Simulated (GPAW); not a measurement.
# S K-edge XANES of BaS3 (P-42_1m)

How do site, polarisation and core hole shape the S K edge of BaS3 (P-42_1m)?

Program: GPAW 26.7.0. Level of theory: X-ray absorption from dipole matrix elements to empty bands, plane-wave PAW LDA. Results are calculated unless marked as measured.

## 1. The starting structure

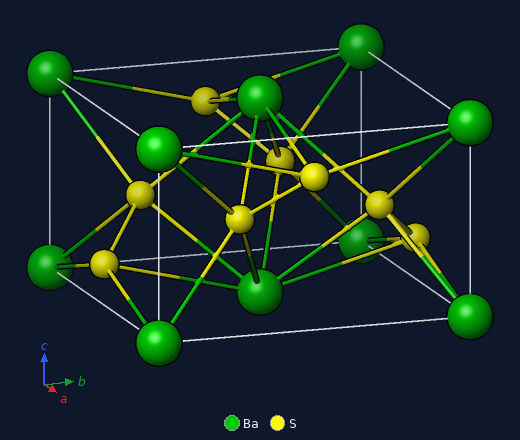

The cell as given, slightly off an axis (barium green, sulfur yellow). Some periodic images of atoms are drawn too.

As a file:

```cif
data_structure
_symmetry_space_group_name_H-M 'P 1'
_symmetry_Int_Tables_number 1
_cell_length_a 6.9520
_cell_length_b 6.9520
_cell_length_c 4.2160
_cell_angle_alpha 90.000
_cell_angle_beta 90.000
_cell_angle_gamma 90.000
_cell_volume 203.76
loop_
_atom_site_label
_atom_site_type_symbol
_atom_site_fract_x
_atom_site_fract_y
_atom_site_fract_z
_atom_site_occupancy
Ba1 Ba 0.00000 0.00000 0.00000 1
Ba2 Ba 0.50000 0.50000 0.00000 1
S3 S 0.17788 0.67788 0.52481 1
S4 S 0.32212 0.17788 0.47519 1
S5 S 0.00000 0.50000 0.78849 1
S6 S 0.50000 0.00000 0.21151 1
S7 S 0.82212 0.32212 0.52481 1
S8 S 0.67788 0.82212 0.47519 1
```

## 2. The field without a hole

The ground state comes first: it tells whether the system has a gap, which decides how the excited electron is treated.

Contents of scf.py:

```python
import numpy as np
from ase import Atoms
from ase.parallel import parprint, paropen
from gpaw import GPAW, PW, FermiDirac, Mixer, MixerDif, setup_paths
from gpaw.test import gen
setup_paths.insert(0, '.')
gen('S', name='nch1s', xcname='LDA', corehole=(1, 0, 0), write_xml=True)
from gpaw.mpi import world
world.barrier()

atoms = Atoms('Ba2S6',
    cell=[[6.95195505, 0, 0],
     [0, 6.95195505, 0],
     [0, 0, 4.21601149]],
    scaled_positions=[[0, 0, 0],
     [0.5, 0.5, 0],
     [0.17787913, 0.67787913, 0.52481284],
     [0.32212087, 0.17787913, 0.47518716],
     [0, 0.5, 0.7884904],
     [0.5, 0, 0.2115096],
     [0.82212087, 0.32212087, 0.52481284],
     [0.67787913, 0.82212087, 0.47518716]],
    pbc=True)
atoms.calc = calc = GPAW(legacy_gpaw=True, mode=PW(430), xc='LDA', setups={2: 'nch1s'},
    kpts={'size': (4, 4, 6), 'gamma': True}, occupations=FermiDirac(0.05),
    charge=0, mixer=Mixer(0.1, 5, 50), maxiter=150,
    convergence={'density': 0.0001}, txt='scf.txt')
energy = atoms.get_potential_energy() + calc.get_reference_energy()
ef = calc.get_fermi_level()
out = dict(energy=energy, fermi=ef, forces=atoms.get_forces().tolist())
parprint(f'all-electron energy {energy:.4f} eV, Fermi level {ef:.4f} eV')
ev = np.array([[calc.get_eigenvalues(k, s) for k in range(len(calc.get_ibz_k_points()))] for s in range(calc.get_number_of_spins())])
out['homo'], out['lumo'], out['counts'] = ev[ev < ef].max(), ev[ev > ef].min(), sorted(set((ev < ef).sum((0, 2)).tolist()))
out['filled'] = (ev[:, 0] < ef).sum(1).tolist()
import json
with paropen('out.json', 'w') as f:
    json.dump(out, f)
```

The run is started by

```sh
> OMP_NUM_THREADS=1 mpirun -n 4 gpaw python scf.py
```

Numbers of over 12 decimals in the logs are rounded to 6 here.

Log:

```text
Input parameters:
  convergence: {density: 0.0001}
  kpts: {gamma: True,
         size: (4, 4, 6)}
  maxiter: 150
  mixer: {backend: pulay,
          beta: 0.1,
          method: separate,
          nmaxold: 5,
          weight: 50}
  mode: {ecut: 430.0,
         name: pw}
  occupations: {fixmagmom: False,
                name: fermi-dirac,
                width: 0.05}
  setups: {2: nch1s}

Initialize ...

[... PAW data sets ...]

Reference energy: -507163.050765  # eV

Spin-paired calculation

[... convergence settings ...]
Symmetries present (total): 1
  [... symmetry matrices ...]

96 k-points: 4 x 4 x 6 Monkhorst-Pack grid + [1/8,1/8,1/12]
52 k-points in the irreducible part of the Brillouin zone
       k-points in crystal coordinates                weights
   0:     0.00000000    0.00000000    0.00000000          1/96
   1:     0.00000000    0.00000000    0.16666667          2/96
   2:     0.00000000    0.00000000    0.33333333          2/96
   3:     0.00000000    0.00000000    0.50000000          1/96
   4:     0.00000000    0.25000000   -0.33333333          2/96
   5:     0.00000000    0.25000000   -0.16666667          2/96
   6:     0.00000000    0.25000000    0.00000000          2/96
   7:     0.00000000    0.25000000    0.16666667          2/96
   8:     0.00000000    0.25000000    0.33333333          2/96
   9:     0.00000000    0.25000000    0.50000000          2/96
          ...
  51:     0.50000000    0.50000000    0.50000000          1/96

Wave functions: Plane wave expansion
  Cutoff energy: 430.000 eV
  Number of coefficients (min, max): 4104, 4150
  Pulay-stress correction: 0.000000 eV/Ang^3 (de/decut=0.000000)
  Using FFTW library
  Wavefunction extrapolation:
    Improved wavefunction reuse through dual PAW basis

Occupation numbers: Fermi-Dirac:
  width: 0.0500  # eV

Eigensolver
   Davidson(niter=2)

Densities:
  Coarse grid: 35*35*21 grid
  Fine grid: 70*70*42 grid
  Total Charge: 0.000000

Density mixing:
  Method: separate
  Backend: pulay
  Linear mixing parameter: 0.1
  old densities: 5
  Width of damping distribution: 1.1
  Damping of long wavelength oscillations: 50

[... Hamiltonian set-up ...]
Number of atoms: 8
Number of atomic orbitals: 34
Number of bands in calculation: 34
Number of valence electrons: 56
Bands to converge: occupied

... initialized

Initializing position-dependent things.

Density initialized from atomic densities
Creating initial wave functions:
  34 bands from LCAO basis set

Positions:
   0 Ba     0.000000    0.000000    0.000000    ( 0.0000,  0.0000,  0.0000)
   1 Ba     3.475978    3.475978    0.000000    ( 0.0000,  0.0000,  0.0000)
   2 S      1.236608    4.712585    2.212617    ( 0.0000,  0.0000,  0.0000)
   3 S      2.239370    1.236608    2.003395    ( 0.0000,  0.0000,  0.0000)
   4 S      0.000000    3.475978    3.324285    ( 0.0000,  0.0000,  0.0000)
   5 S      3.475978    0.000000    0.891727    ( 0.0000,  0.0000,  0.0000)
   6 S      5.715347    2.239370    2.212617    ( 0.0000,  0.0000,  0.0000)
   7 S      4.712585    5.715347    2.003395    ( 0.0000,  0.0000,  0.0000)

Unit cell:
           periodic     x           y           z      points  spacing
  1. axis:    yes    6.951955    0.000000    0.000000    35     0.1986
  2. axis:    yes    0.000000    6.951955    0.000000    35     0.1986
  3. axis:    yes    0.000000    0.000000    4.216011    21     0.2008

  Lengths:   6.951955   6.951955   4.216011
  Angles:   90.000000  90.000000  90.000000

Effective grid spacing dv^(1/3) = 0.1993

iter:   1   -41.892962
iter:   2   -41.886642   -1.20  -1.07
iter:   3   -41.543016   -1.71  -1.15
iter:   4   -41.530453   -2.11  -1.39
iter:   5   -41.467312   -2.63  -1.70
iter:   6   -41.465519   -4.07  -2.27
iter:   7   -41.462639c  -3.62  -2.36
iter:   8   -41.462372c  -4.01  -2.75
iter:   9   -41.461591c  -4.59  -2.75
iter:  10   -41.461552c  -4.89  -3.02
iter:  11   -41.461453c  -5.61  -3.23
iter:  12   -41.461446c  -6.42  -3.48
iter:  13   -41.461437c  -6.23  -3.59
iter:  14   -41.461434c  -6.73  -3.80
iter:  15   -41.461434c  -7.72c -4.06c

Converged after 15 iterations.

Dipole moment: (-0.000000, 0.000000, 0.000000) |e|*Ang

Energy contributions relative to reference atoms: (reference = -507163.050765)

Kinetic:        +25.397943
Potential:      -22.750383
External:        +0.000000
XC:             -44.186522
Entropy (-ST):   -0.000000
Local:           +0.077528
SIC:             +0.000000
--------------------------
Free energy:    -41.461434
Extrapolated:   -41.461434

Showing only first 2 kpts
 Kpt  Band  Eigenvalues  Occupancy
  0    26      5.69292    1.99999
  0    27      5.69292    1.99999
  0    28      6.97597    0.00000
  0    29      7.00636    0.00000

  1    26      5.49743    2.00000
  1    27      5.49743    2.00000
  1    28      6.93639    0.00001
  1    29      7.36069    0.00000

Fermi level: 6.31973

Gap: 1.243 eV
Transition (v -> c):
  (s=0, k=0, n=27, [0.00, 0.00, 0.00]) -> (s=0, k=1, n=28, [0.00, 0.00, 0.17])
Direct/indirect transitions are different
Direct gap: 1.283 eV
Transition at: (s=0, k=0, n=27, [0.00, 0.00, 0.00])

Forces in eV/Ang:
  0 Ba   -0.00000    0.00000    0.00000
  1 Ba    0.00000   -0.00000    0.00000
  2 S     0.13576    0.13571   -0.08804
  3 S    -0.13571    0.13576    0.08804
  4 S    -0.00000   -0.00000    0.17321
  5 S     0.00000    0.00000   -0.17321
  6 S    -0.13576   -0.13571   -0.08804
  7 S     0.13571   -0.13576    0.08804
Scalar-relativistic atomic LDA calculation for S (Sulfur, Z=16)
Core hole in 1s state (1s occupation: 2.0)
450 radial gridpoints.
|------------------------------------------------|
|------------------------------------------------|
[... the atom generator's iteration count ...]

Energy contributions:
-------------------------
Kinetic:     +398.923399
XC:           -24.210329
Potential:   -772.509196
-------------------------
Total:       -397.796126

state      eigenvalue         ekin         rmax
-----------------------------------------------
1s^2.0 :   -88.078630   121.519046        0.063
2s^2.0 :    -7.745453    18.438857        0.389
2p^6.0 :    -5.751715    17.606302        0.325
3s^2.0 :    -0.634959     2.788351        1.406
3p^4.0 :    -0.261139     1.948270        1.598
-----------------------------------------------
(units: Bohr and Hartree)

Generating PAW setup
Kinetic energy of the core from tauc = 386.637961
Cutoffs:
rc(s)=1.840
rc(p)=1.850
rc(d)=1.700
rc(vbar)=1.720
rc(comp)=1.430
rc(nct)=1.850

Kinetic energy of the core states: 385.553617
Charge: 0.0
Core electrons: 10.0
Valence electrons: 6.0
Pseudo-core charge: 0.059824
Shape function alpha=4.890
Pseudo-electron charge 6.430847
state    eigenvalue         norm
--------------------------------
3s(2) :    -0.634959     1.191395
*s    :     0.365041
3p(4) :    -0.261139     0.997058
*p    :     0.738861
*d    :     0.000000
--------------------------------

Diagonalizing with gridspacing h=0.050

state   all-electron     PAW
-------------------------------
3s:      -0.634959    -0.635587
3p:      -0.261139    -0.261554
*d:                    0.043150
*f:                    0.074695
-------------------------------
all-electron energy -507204.5122 eV, Fermi level 6.3197 eV
```

The job ended after 38 s (4 MPI ranks of Arm Neoverse V2, shared host; peak memory 0.25 GiB).

The mesh shows a gap of 1.24 eV, so the hole is first treated in a charged cell, without the excited electron.

## 3. Spectrum without a core hole, S atom 3

This cheap baseline ignores the attraction of the hole: it shows the absorber's empty states as they are in the ground state. The data set with a hole of occupation 0 only carries the core orbital.

The absorber has 1 S at 2.07 Å, 2 Ba at 3.25 Å, 2 Ba at 3.38 Å, 2 S at 3.43 to 3.50 Å and 5 S at 3.56 to 3.62 Å (12-fold, site symmetry m).

Contents of xas.py:

```python
import numpy as np
from ase import Atoms
from ase.parallel import parprint, paropen
from gpaw import GPAW, PW, FermiDirac, Mixer, MixerDif, setup_paths
from gpaw.test import gen
setup_paths.insert(0, '.')
gen('S', name='nch1s', xcname='LDA', corehole=(1, 0, 0), write_xml=True)
from gpaw.mpi import world
world.barrier()

atoms = Atoms('Ba2S6',
    cell=[[6.95195505, 0, 0],
     [0, 6.95195505, 0],
     [0, 0, 4.21601149]],
    scaled_positions=[[0, 0, 0],
     [0.5, 0.5, 0],
     [0.17787913, 0.67787913, 0.52481284],
     [0.32212087, 0.17787913, 0.47518716],
     [0, 0.5, 0.7884904],
     [0.5, 0, 0.2115096],
     [0.82212087, 0.32212087, 0.52481284],
     [0.67787913, 0.82212087, 0.47518716]],
    pbc=True)
atoms.calc = calc = GPAW(legacy_gpaw=True, mode=PW(430), xc='LDA', setups={2: 'nch1s'},
    kpts={'size': (4, 4, 6), 'gamma': True}, occupations=FermiDirac(0.02),
    charge=0, mixer=Mixer(0.1, 5, 50), maxiter=150,
    convergence={'density': 0.0001}, txt='scf.txt')
energy = atoms.get_potential_energy() + calc.get_reference_energy()
ef = calc.get_fermi_level()
out = dict(energy=energy, fermi=ef, forces=atoms.get_forces().tolist())
parprint(f'all-electron energy {energy:.4f} eV, Fermi level {ef:.4f} eV')
ev = np.array([[calc.get_eigenvalues(k, s) for k in range(len(calc.get_ibz_k_points()))] for s in range(calc.get_number_of_spins())])
out['homo'], out['lumo'], out['counts'] = ev[ev < ef].max(), ev[ev > ef].min(), sorted(set((ev < ef).sum((0, 2)).tolist()))
out['filled'] = (ev[:, 0] < ef).sum(1).tolist()

from ase.units import Ha
from gpaw.xas import dipole_matrix_elements
nb = int(calc.get_number_of_electrons() / 2) + 124
top, nb = nb, nb + 8 + nb // 12
nscf = calc.fixed_density(kpts={'size': (4, 4, 5), 'gamma': True}, nbands=nb,
    convergence={'bands': top, 'eigenstates': 1e-5}, maxiter=60, txt='nscf.txt')
cell = atoms.cell.array
ops = [cell.T @ U.T @ np.linalg.inv(cell.T) for U in nscf.wfs.kd.symmetry.op_scc]
filled = [28]  # bands filled in the ground state, by spin
E = np.arange(-25, 34, 0.1)
fwhm = np.interp(E, [4, 25], [0.9, 3.5])
Y, X, zero, highest = 0, 0, 1e9, 1e9
for spin in range(nscf.get_number_of_spins()):
    wfs = nscf.wfs
    A = dipole_matrix_elements(wfs.setups[2])
    eps = np.zeros((wfs.kd.nibzkpts, nb))
    d = np.zeros((3, A.shape[1], wfs.kd.nibzkpts, nb), complex)
    for kpt in wfs.kpt_u:
        if kpt.s == spin and 2 in kpt.P_ani:
            eps[kpt.k] = kpt.eps_n * Ha
            d[:, :, kpt.k] = (kpt.weight * wfs.nspins / 2) ** 0.5 * np.inner(A, kpt.P_ani[2])
    world.sum(eps)
    world.sum(d)
    T = np.einsum('amkn,bmkn->abkn', d, d.conj()).real
    T = sum(np.einsum('ai,ijkn,bj->abkn', R, T, R) for R in ops) / len(ops)
    empty = np.ones_like(eps, bool) & (np.arange(nb) >= filled[spin])
    zero, highest = min(zero, eps[empty].min()), min(highest, eps[:, top - 1].min())
    lines = [(eps, T, empty)] if spin == 0 else lines + [(eps, T, empty)]
for eps, T, empty in lines:
    f = np.einsum('aakn->akn', T).reshape(3, -1)
    x = eps.ravel() - zero
    w = np.interp(x, E, fwhm) / 2.35482
    g = np.exp(-0.5 * ((E[:, None] - x) / w) ** 2) / (w * (2 * np.pi) ** 0.5)
    Y = Y + (f * empty.ravel()) @ g.T
    X = X + (f * ~empty.ravel()) @ g.T
out.update(E=E.round(2).tolist(), xas=Y.tolist(), xes=X.tolist(), zero=zero, valid=highest - zero, nk=len(eps), nb=nb)
for i in range(0, len(E), 10):
    parprint(f'{E[i]:7.2f}', *(f'{v:10.3e}' for v in Y[:, i]))
import json
with paropen('out.json', 'w') as f:
    json.dump(out, f)
```

The run is started by

```sh
> OMP_NUM_THREADS=1 mpirun -n 4 gpaw python xas.py
```

Log:

```text
Input parameters:
  convergence: {density: 0.0001}
  kpts: {gamma: True,
         size: (4, 4, 6)}
  maxiter: 150
  mixer: {backend: pulay,
          beta: 0.1,
          method: separate,
          nmaxold: 5,
          weight: 50}
  mode: {ecut: 430.0,
         name: pw}
  occupations: {fixmagmom: False,
                name: fermi-dirac,
                width: 0.02}
  setups: {2: nch1s}

Initialize ...

[...]
*p    :     0.738861
*d    :     0.000000
--------------------------------

Diagonalizing with gridspacing h=0.050

state   all-electron     PAW
-------------------------------
3s:      -0.634959    -0.635587
3p:      -0.261139    -0.261554
*d:                    0.043150
*f:                    0.074695
-------------------------------
all-electron energy -507204.5122 eV, Fermi level 6.2921 eV
[...]
32.00  2.286e-06  2.286e-06  2.119e-06
  33.00  2.342e-06  2.342e-06  2.155e-06
[key lines of the parts left out:]
Converged after 15 iterations.
Dipole moment: (-0.000000, 0.000000, 0.000000) |e|*Ang
Free energy:    -41.461434
Fermi level: 6.29212
```

Wall time 3.4 min (4 MPI ranks); peak memory 0.49 GiB; 13 min of CPU time.

The S K spectrum, S atom 3, no core hole (energy from the lowest empty level; intensity scaled to a mean of 1 over the first 20 eV; polarised curves are means over the symmetry-equivalent atoms):

```tsv
E (eV)	isotropic	ε ⊥ c	ε ∥ c
-2.0	0.00	0.00	0.00
-0.5	0.05	0.06	0.02
1.0	2.01	2.48	1.07
2.5	0.60	0.65	0.49
4.0	1.61	1.47	1.89
5.5	1.14	1.09	1.24
7.0	0.91	0.89	0.94
8.5	0.95	1.04	0.77
10.0	0.84	0.84	0.86
11.5	0.86	0.81	0.96
13.0	0.79	0.82	0.72
14.5	0.77	0.78	0.74
16.0	0.89	0.84	0.97
17.5	0.98	0.98	0.98
19.0	0.96	0.98	0.91
20.5	0.86	0.90	0.80
22.0	0.76	0.78	0.73
23.5	0.70	0.68	0.73
25.0	0.70	0.66	0.78
26.5	0.77	0.73	0.85
28.0	0.83	0.81	0.88
29.5	0.77	0.77	0.78
```

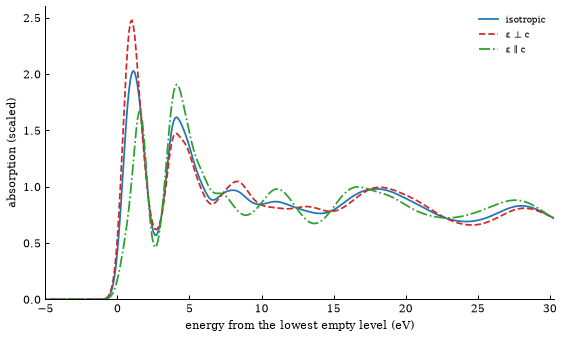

The S K edge, S atom 3, no core hole: main maxima at 1.1, 4.1 and 17.9 eV.

Main maxima below 24 eV (height): 1.1 eV (2.03), 4.1 eV (1.62), 8.0 eV (0.97) and 17.9 eV (0.98). A K edge sees empty p states on the absorber.

The same matrix elements for filled bands give the S K emission of S atom 3 (ground-state approximation; energy from the lowest empty level, largest value 1):

```tsv
E (eV)	emission
-24.0	0.00
-22.5	0.00
-21.0	0.00
-19.5	0.00
-18.0	0.00
-16.5	0.02
-15.0	0.00
-13.5	0.01
-12.0	0.00
-10.5	0.01
-9.0	0.00
-7.5	0.07
-6.0	0.21
-4.5	0.16
-3.0	1.00
-1.5	0.30
0.0	0.00
1.5	0.00
3.0	0.00
```

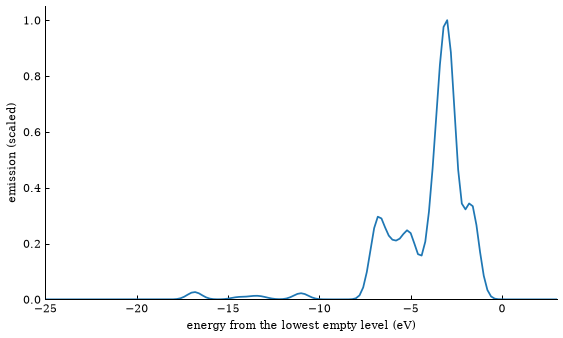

X-ray emission from the filled bands.

Emission maxima: -6.8 eV (0.30) and -3.0 eV (1.00).

## 4. Spectrum without a core hole, S atom 5

This cheap baseline ignores the attraction of the hole: it shows the absorber's empty states as they are in the ground state. The data set with a hole of occupation 0 only carries the core orbital.

The absorber has 2 S at 2.07 Å (bent, 115°, site symmetry 2mm).

xas.py, as its differences from that of step 3:

```diff
@@ -23,3 +23,3 @@
     pbc=True)
-atoms.calc = calc = GPAW(legacy_gpaw=True, mode=PW(430), xc='LDA', setups={2: 'nch1s'},
+atoms.calc = calc = GPAW(legacy_gpaw=True, mode=PW(430), xc='LDA', setups={4: 'nch1s'},
     kpts={'size': (4, 4, 6), 'gamma': True}, occupations=FermiDirac(0.02),
@@ -49,3 +49,3 @@
     wfs = nscf.wfs
-    A = dipole_matrix_elements(wfs.setups[2])
+    A = dipole_matrix_elements(wfs.setups[4])
     eps = np.zeros((wfs.kd.nibzkpts, nb))
@@ -53,5 +53,5 @@
     for kpt in wfs.kpt_u:
-        if kpt.s == spin and 2 in kpt.P_ani:
+        if kpt.s == spin and 4 in kpt.P_ani:
             eps[kpt.k] = kpt.eps_n * Ha
-            d[:, :, kpt.k] = (kpt.weight * wfs.nspins / 2) ** 0.5 * np.inner(A, kpt.P_ani[2])
+            d[:, :, kpt.k] = (kpt.weight * wfs.nspins / 2) ** 0.5 * np.inner(A, kpt.P_ani[4])
     world.sum(eps)
```

Log:

```text
Input parameters:
  convergence: {density: 0.0001}
  kpts: {gamma: True,
         size: (4, 4, 6)}
  maxiter: 150
  mixer: {backend: pulay,
          beta: 0.1,
          method: separate,
          nmaxold: 5,
          weight: 50}
  mode: {ecut: 430.0,
         name: pw}
  occupations: {fixmagmom: False,
                name: fermi-dirac,
                width: 0.02}
  setups: {4: nch1s}

Initialize ...

[...]
*p    :     0.738861
*d    :     0.000000
--------------------------------

Diagonalizing with gridspacing h=0.050

state   all-electron     PAW
-------------------------------
3s:      -0.634959    -0.635587
3p:      -0.261139    -0.261554
*d:                    0.043150
*f:                    0.074695
-------------------------------
all-electron energy -507204.5122 eV, Fermi level 6.2921 eV
[...]
32.00  2.181e-06  2.181e-06  2.226e-06
  33.00  2.013e-06  2.013e-06  2.143e-06
[key lines of the parts left out:]
Converged after 15 iterations.
Dipole moment: (-0.000000, -0.000000, 0.000000) |e|*Ang
Free energy:    -41.461434
Fermi level: 6.29212
```

The job ended after 2.5 min (4 MPI ranks; peak memory 0.43 GiB).

The S K spectrum, S atom 5, no core hole (energy from the lowest empty level; intensity scaled to a mean of 1 over the first 20 eV; polarised curves are means over the symmetry-equivalent atoms):

```tsv
E (eV)	isotropic	ε ⊥ c	ε ∥ c
-2.0	0.00	0.00	0.00
-0.5	0.05	0.01	0.13
1.0	2.91	1.90	4.93
2.5	1.10	1.31	0.68
4.0	1.38	1.53	1.08
5.5	0.59	0.68	0.42
7.0	0.64	0.57	0.77
8.5	0.94	0.85	1.14
10.0	0.86	0.80	0.98
11.5	0.70	0.75	0.61
13.0	0.78	0.87	0.61
14.5	0.84	0.87	0.79
16.0	0.85	0.83	0.89
17.5	0.76	0.73	0.81
19.0	0.74	0.73	0.76
20.5	0.78	0.80	0.75
22.0	0.84	0.85	0.81
23.5	0.77	0.78	0.76
25.0	0.70	0.70	0.69
26.5	0.72	0.72	0.73
28.0	0.77	0.77	0.77
29.5	0.76	0.77	0.73
```

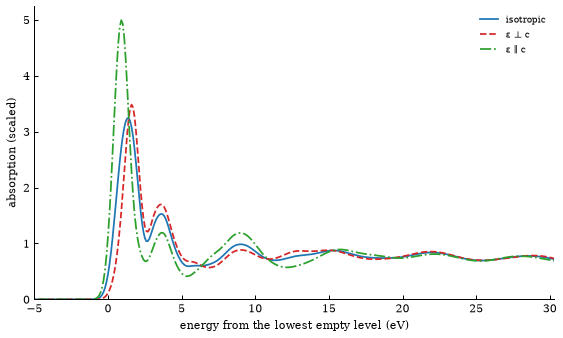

The S K edge, S atom 5, no core hole: main maxima at 1.4, 3.6 and 9.0 eV.

Main maxima below 24 eV (height): 1.4 eV (3.24), 3.6 eV (1.53), 9.0 eV (0.98), 15.3 eV (0.87) and 22.0 eV (0.84). 

The same matrix elements for filled bands give the S K emission of S atom 5 (ground-state approximation; energy from the lowest empty level, largest value 1):

```tsv
E (eV)	emission
-24.0	0.00
-22.5	0.00
-21.0	0.00
-19.5	0.00
-18.0	0.00
-16.5	0.02
-15.0	0.04
-13.5	0.06
-12.0	0.00
-10.5	0.01
-9.0	0.00
-7.5	0.17
-6.0	0.75
-4.5	0.37
-3.0	0.27
-1.5	0.50
0.0	0.00
1.5	0.00
3.0	0.00
```

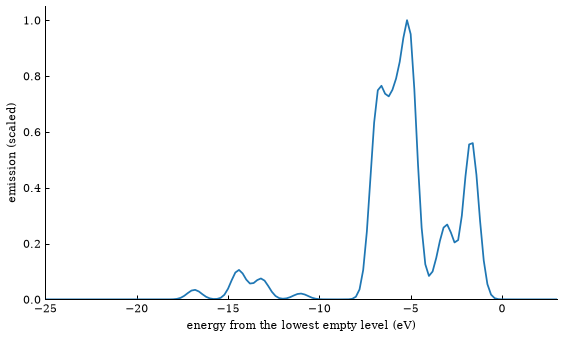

X-ray emission from the filled bands.

Emission maxima: -14.4 eV (0.11), -5.2 eV (1.00), -3.0 eV (0.27) and -1.6 eV (0.56).

(Continued in part 2 of 3.)

[Banner, clock and machine lines of the logs are left out without a mark of their own.]

[Logs are printed without paths, hosts, clocks, repeated set-up lines and the standing remarks that a program may print on its own settings, such as how far it seeks lower states.]

[Hosts, paths, dates, database ids (printed as entryN), source tags and the programs' standing remarks are cut or masked in the printed files.]

[Lists of maxima count a maximum above −3 eV only where it reaches 4 % of the highest in the window and stands out from its surroundings by 2 % of it (1.5 % where it reaches 55 %); shoulders and weaker maxima are passed over, and of the rest the first, up to two pre-edge ones and the few strongest are named.]
